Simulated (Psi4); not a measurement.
**N2 (nitrogen): HSE06/def2-TZVPPD**

What is the vertical ionisation energy of N2 (nitrogen) at HSE06/def2-TZVPPD? 

Program for the calculation: Psi4 1.11.

1 further run of the same task is left out (it didn't finish).

**Measured values to compare with.**

NIST CCCBDB quotes, for the gas: vertical ionisation energy 15.58 eV.

How close the calculation comes is told below.

**1. The system as given**

N2: 2 atoms, total charge 0, spin state singlet. As SMILES, `N#N`. The shape is that of a PBE0-D4/def2-TZVP optimisation.

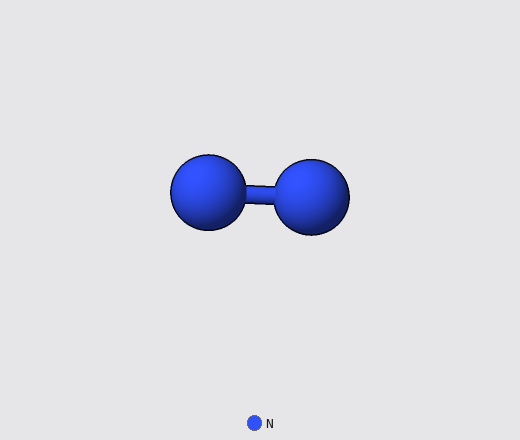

Viewed from a chosen angle; nitrogen blue.

**2. Energy and gradient at HSE06/def2-TZVPPD**

The input, n2.py:

```python
import psi4

psi4.set_memory(1600000000)
psi4.set_num_threads(1)
psi4.set_output_file('n2.out', False)

molecule = psi4.geometry("""
N      0.465500    -0.150300     0.239800
N     -0.465500     0.150300    -0.239800
units angstrom
symmetry c1
""")

options = {'basis': 'def2-TZVPPD', 'reference': 'rks', 'puream': True, 'e_convergence': 1e-09, 'd_convergence': 1e-08, 'scf_type': 'pk', 'dft_radial_points': 99, 'dft_spherical_points': 590}
psi4.set_options(options)

energy_value, wavefunction = psi4.gradient("hse06", molecule=molecule, return_wfn=True)
psi4.oeprop(wavefunction, "MAYER_INDICES", "LOWDIN_CHARGES", "DIPOLE", title="HSE06")
print('gradient / Eh bohr^-1')
print(energy_value.np.round(6))
print(f'energy = {wavefunction.energy():.10f} Eh')
```

On the command line:

```console
python n2.py
```

n2.out:

```text
[...]
  Running in c1 symmetry.
[...]
  Nuclear repulsion =   23.798341769446306
[...]
  Multiplicity = 1
[...]
  Nalpha       = 7
  Nbeta        = 7
[...]
    Number of basis functions: 74
[...]
   @RKS iter   1:  -109.40864783525140   -4.61135e-01   4.73468e-03 ADIIS/DIIS
[...]
   @RKS iter   7:  -109.45712746148712    1.87157e-11   4.02812e-09 DIIS
[...]
    Orbital Energies [Eh]
    ---------------------
    Doubly Occupied:
       1A    -14.469549     2A    -14.467535     3A     -1.144760
       4A     -0.556672     5A     -0.471739     6A     -0.471739
       7A     -0.433482
[...]
  @RKS Final Energy:  -109.45712746148712
   => Energetics <=
    Nuclear Repulsion Energy =             23.7983417694463064
    One-Electron Energy =                -194.8870086532677703
    Two-Electron Energy =                  72.1620061945195488
    DFT Exchange-Correlation Energy =     -10.5304667721851981
    Empirical Dispersion Energy =           0.0000000000000000
    VV10 Nonlocal Energy =                  0.0000000000000000
    Total Energy =                       -109.4571274614871186
[...]
  -Total Gradient:
     Atom            X                  Y                   Z
    ------   -----------------  -----------------  -----------------
       1        0.001816982045    -0.000000000001    -0.000000000003
       2       -0.001816981998    -0.000000000003    -0.000000000000
[...]
 Multipole Moments:
 ------------------------------------------------------------------------------------
     Multipole            Electronic (a.u.)      Nuclear  (a.u.)        Total (a.u.)
 ------------------------------------------------------------------------------------
 L = 1.  Multiply by 2.5417464519 to convert [e a0] to [Debye]
 Dipole X            :          0.0000000            0.0000000            0.0000000
 Dipole Y            :          0.0000000            0.0000000            0.0000000
 Dipole Z            :         -0.0000000            0.0000000           -0.0000000
 Magnitude           :                                                    0.0000000
[...]
```

Standard output:

```text
gradient / Eh bohr^-1
[[ 0.001817 -0.       -0.      ]
 [-0.001817 -0.       -0.      ]]
energy = -109.4571274615 Eh
```

It took 7.2 s on 1 thread of AMD EPYC 9R45 (Zen 5), shared host; peak memory 0.52 GiB.

**3. The doublet cation, same level**

The input, job.json:

```json
{
 "schema_name": "qcschema_input",
 "schema_version": 1,
 "molecule": {
  "schema_name": "qcschema_molecule",
  "schema_version": 2,
  "symbols": ["N", "N"],
  "geometry": [0.87966751, -0.28402584, 0.45315632, -0.87966751, 0.28402584, -0.45315632],
  "molecular_charge": 1,
  "molecular_multiplicity": 2,
  "fix_symmetry": "c1"
 },
 "driver": "gradient",
 "model": {
  "method": "hse06",
  "basis": "def2-TZVPPD"
 },
 "keywords": {
  "reference": "uks",
  "puream": true,
  "e_convergence": 1e-09,
  "d_convergence": 1e-08,
  "scf_type": "pk",
  "dft_radial_points": 99,
  "dft_spherical_points": 590,
  "maxiter": 200
 }
}
```

On the command line:

```console
psi4 --qcschema job.json -n 1 --memory 1600MB
```

stdout:

```text
[...]
  Running in c1 symmetry.
[...]
  Nuclear repulsion =   23.798341825492368
[...]
  Multiplicity = 2
[...]
  Nalpha       = 7
  Nbeta        = 6
[...]
    Number of basis functions: 74
[...]
   @UKS iter   1:  -108.86610917404654    8.14030e-02   2.25914e-03 DIIS/ADIIS
[...]
   @UKS iter   8:  -108.87841239944848    5.42855e-12   9.32485e-10 DIIS
[...]
   @S^2 Observed:                7.545245201E-01
[...]
    Orbital Energies [Eh]
    ---------------------
    Alpha Occupied:
       1A    -14.960978     2A    -14.958914     3A     -1.591113
       4A     -1.014947     5A     -0.906762     6A     -0.888514
       7A     -0.888514
    Alpha Virtual:
       8A     -0.442850     9A     -0.442850    10A     -0.173276
      11A     -0.115679    12A     -0.025791    13A     -0.012254
      14A     -0.012254    15A     -0.000225    16A     -0.000225
      17A      0.051429    18A      0.051429    19A      0.093387
      20A      0.179883    21A      0.179883    22A      0.188878
      23A      0.188878    24A      0.211472    25A      0.234675
[...]
  @UKS Final Energy:  -108.87841239944848
   => Energetics <=
    Nuclear Repulsion Energy =             23.7983418254923684
    One-Electron Energy =                -188.6647377672961738
    Two-Electron Energy =                  66.1950189620811074
    DFT Exchange-Correlation Energy =     -10.2070354197257824
    Empirical Dispersion Energy =           0.0000000000000000
    VV10 Nonlocal Energy =                  0.0000000000000000
    Total Energy =                       -108.8784123994484787
[...]
 Multipole Moments:
 ------------------------------------------------------------------------------------
     Multipole            Electronic (a.u.)      Nuclear  (a.u.)        Total (a.u.)
 ------------------------------------------------------------------------------------
 L = 1.  Multiply by 2.5417464519 to convert [e a0] to [Debye]
 Dipole X            :          0.0000002            0.0000000            0.0000002
 Dipole Y            :         -0.0000000            0.0000000           -0.0000000
 Dipole Z            :          0.0000000            0.0000000            0.0000000
 Magnitude           :                                                    0.0000002
[...]
  -Total Gradient:
     Atom            X                  Y                   Z
    ------   -----------------  -----------------  -----------------
       1       -0.035725275964    -0.000000000097     0.000000000077
       2        0.035725276713    -0.000000000100     0.000000000082
[...]
```

The result, in JSON:

```text
{
 "driver": "gradient",
 "model": {
  "method": "hse06",
  "basis": "def2-TZVPPD"
 },
 "success": true,
 "return_result": [-0.03572527596385122, -9.743516888406594e-11, 7.702732745745186e-11, 0.035725276713078014, -1.003630309895112e-10, 8.239165558889805e-11],
 "properties": {
  "calcinfo_nbasis": 74,
  "calcinfo_nmo": 74,
  "calcinfo_nalpha": 7,
  "calcinfo_nbeta": 6,
  "calcinfo_natom": 2,
  "nuclear_repulsion_energy": 23.79834182549237,
  "return_energy": -108.87841239944848,
  "return_gradient": [-0.03572527596385122, -9.743516888406594e-11, 7.702732745745186e-11, 0.035725276713078014, -1.003630309895112e-10, 8.239165558889805e-11],
  "scf_one_electron_energy": -188.66473776729617,
  "scf_two_electron_energy": 66.19501896208111,
  "scf_xc_energy": -10.207035419725782,
  "scf_dipole_moment": [2.270588784075711e-07, -2.4363298101789574e-10, 1.3428545668321483e-09],
  "scf_total_energy": -108.87841239944848,
  "scf_total_gradient": [-0.03572527596385122, -9.743516888406594e-11, 7.702732745745186e-11, 0.035725276713078014, -1.003630309895112e-10, 8.239165558889805e-11],
  "scf_iterations": 8
 }
}
```

Run time: 9.3 s. Hardware: 1 thread of AMD EPYC 9R45 (Zen 5), shared host; peak memory 0.52 GiB.

**4. Summary of results**

Level: HSE06/def2-TZVPPD.

| quantity | value |
| --- | --- |
| singlet N2: total energy | -109.45713 Eh |
| singlet N2: dipole moment | 0.00 D |
| singlet N2: HOMO energy | -11.80 eV |
| singlet N2: LUMO energy | -0.87 eV |
| singlet N2: HOMO–LUMO gap | 10.92 eV |
| singlet N2: largest force on an atom | 0.093 eV/Å |
| doublet cation: total energy | -108.87841 Eh |
| doublet cation: HOMO energy (highest over α and β) | -23.83 eV |
| doublet cation: LUMO energy (lowest over α and β) | -19.74 eV |
| doublet cation: ⟨S²⟩ | 0.755 |
| doublet cation: largest force on an atom | 1.837 eV/Å |
| vertical ionisation energy (to the doublet cation) | 15.748 eV |

What this shows: Removing an electron at fixed nuclei costs 15.75 eV (363 kcal/mol). The negative HOMO energy of the first species, 11.80 eV, lies 3.95 eV below that difference. The measured vertical value is 15.58 eV (NIST CCCBDB): this level is 0.17 eV (1.1 %) too high.
